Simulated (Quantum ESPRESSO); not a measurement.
# Energy cuts through the bands of monolayer 1T-MgI₂

A single sheet of 1T-MgI₂, cut from the crystal (space group P3̄m1), with relaxed atoms (a = 4.140 Å in the plane). On the left, the states along lines of the zone; on the right, cuts at fixed wave vector, each scaled to its own maximum. Taken from a PBEsol calculation by Quantum ESPRESSO (a plane-wave cutoff of 544 eV and 6 × 6 × 1 k-points). Zero is the highest filled state on the path.

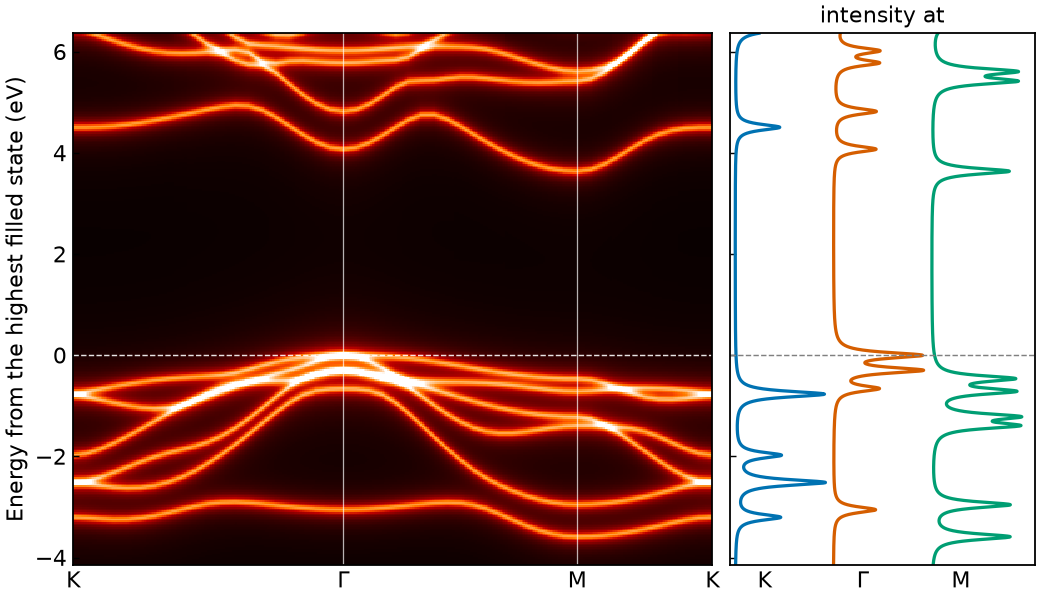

The highest filled state on the path lies at Γ, the lowest empty one at M: an indirect gap of 3.64 eV, with 4.07 eV for the smallest vertical step, at Γ. Read downwards, the filled peaks at K begin at −0.77, −1.98 and −2.52 eV.

For this picture levels are drawn 140 meV wide (full width at half height), and joined by number between the computed points, so a crossing can look like a narrow gap; bright means much weight. No photoemission matrix elements are included. Photoemission itself sees only the part below zero. Gaps from this functional are too small as a rule. Spin–orbit coupling is left out; with I it would split and shift some states.

Wall times in the study that this comes from, which may hold more runs than are used here (Quantum ESPRESSO's pw.x, PBEsol, MgI2, 3 atoms, cutoff 544.2 eV), all on 4 MPI ranks of Arm Neoverse V2, shared host:

| run | k-mesh | wall time |
| --- | --- | --- |
| SCF | 6×6×1 | 14 s |
| bands at fixed density | – | 23 s |

Each time is that of one step. Some steps read the files of earlier runs, which need not all be listed here.

[This study's Quantum ESPRESSO runs used version 7.5.]
